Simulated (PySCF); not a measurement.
# C4H4 (1-buten-3-yne) at CAM-B3LYP/cc-pVDZ

What is the energy change on altering one bond length of C4H4 (1-buten-3-yne) at CAM-B3LYP/cc-pVDZ? The job is set up through a Python script.

The results are computed with PySCF 2.14.0.

1 further run of the same task is left out (set aside as unsound or not needed).

**What was measured.**

From NIST CCCBDB, for the gas: dipole moment 0.22 D.

The runs below are set against these values where they give the same quantity.

## Step 1: Starting point

C4H4: 8 atoms, total charge 0, spin state singlet. SMILES: `C#CC=C`. The shape is that of a PBE0-D4/def2-TZVP optimisation.

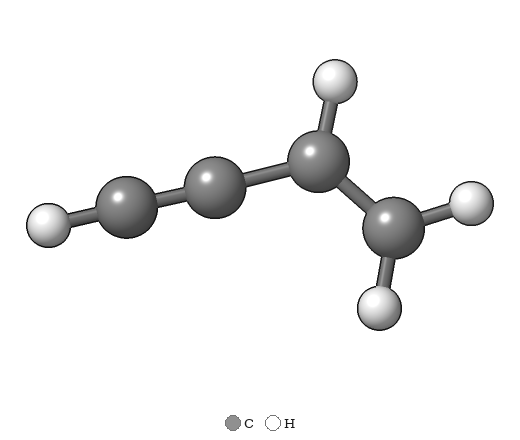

Viewed from a chosen angle; carbon grey, hydrogen white.

## Step 2: A single-point energy at CAM-B3LYP/cc-pVDZ

Input file job.py:

```python
from pyscf import gto, dft

mol = gto.M(
    atom='''
C     -2.062466     2.986145    -1.690058
C     -0.650746     1.579811    -0.595453
C      1.053163    -0.018859     0.716074
C      0.845898    -2.525165     0.820009
H     -3.320759     4.216338    -2.663342
H      2.607293     0.917916     1.678663
H      2.210261    -3.645792     1.854332
H     -0.682645    -3.510374    -0.120205
''',
    max_memory=1860,
    spin=0,
    basis='cc-pvdz',
    verbose=3,
    unit='bohr',
)

ks = dft.RKS(mol)
ks.xc = 'cam-b3lyp'
ks.conv_tol = 1e-10
ks.grids.level = 5
ks.kernel()
if not ks.converged:
    ks = ks.newton().run(ks.mo_coeff, ks.mo_occ)

e_final = ks.e_tot
print('E(%s) = %.9f' % ('CAM-B3LYP', e_final))
```

The run is started by

```
$ OMP_NUM_THREADS=1 python job.py
```

Standard output:

```text
converged SCF energy = -154.642865896757
E(CAM-B3LYP) = -154.642865897
```

It took 18 s on 1 thread of Arm Neoverse V2, shared host; peak memory 0.38 GiB.

## Step 3: The distorted shape, same level

Input file job.py:

```python
from pyscf import gto, dft

system = gto.M(
    atom=[
    ('C', (-0.991517, 1.482537, -0.817073)),
    ('C', (-0.244467, 0.738337, -0.237833)),
    ('C', (0.657203, -0.107643, 0.456197)),
    ('C', (0.547523, -1.433923, 0.511197)),
    ('H', (-1.757270, 2.231190, -1.409380)),
    ('H', (1.479613, 0.388077, 0.965577)),
    ('H', (1.269513, -2.026933, 1.058537)),
    ('H', (-0.261347, -1.955273, 0.013657)),
],
    max_memory=1860,
    basis='cc-pvdz',
    verbose=3,
)

mf = dft.RKS(system)
mf.xc = 'cam-b3lyp'
mf.conv_tol = 1e-10
mf.grids.level = 5
mf.kernel()
if not mf.converged:
    mf = mf.newton().run(mf.mo_coeff, mf.mo_occ)

e_final = mf.e_tot
print('E(%s) = %.9f' % ('CAM-B3LYP', e_final))
```

The run is started by

```
$ OMP_NUM_THREADS=1 python job.py
```

Standard output:

```text
converged SCF energy = -154.62989166506
E(CAM-B3LYP) = -154.629891665
```

Wall time 18 s (1 thread of Arm Neoverse V2, shared host); peak memory 0.38 GiB.

## Step 4: Results

Level: CAM-B3LYP/cc-pVDZ.

```
                                                         quantity          value
                                        first shape: total energy  -154.64287 Eh
                                       first shape: dipole moment         0.39 D
                                         first shape: HOMO energy       -8.28 eV
                                         first shape: LUMO energy        0.47 eV
                                       first shape: HOMO–LUMO gap        8.75 eV
                                    distorted shape: total energy  -154.62989 Eh
                                   distorted shape: dipole moment         0.21 D
                                     distorted shape: HOMO energy       -8.25 eV
                                     distorted shape: LUMO energy        0.51 eV
                                   distorted shape: HOMO–LUMO gap        8.76 eV
energy change with the C1–H5 bond stretched from 1.064 to 1.224 Å       0.353 eV
```

With the C1–H5 bond stretched from 1.064 to 1.224 Å the energy rises by 0.35 eV (8.1 kcal/mol). The first shape isn't relaxed at this level, so the change isn't measured from a minimum. The measured dipole moment is 0.22 D (NIST CCCBDB); the computed value is 0.17 D (76 %) too high.
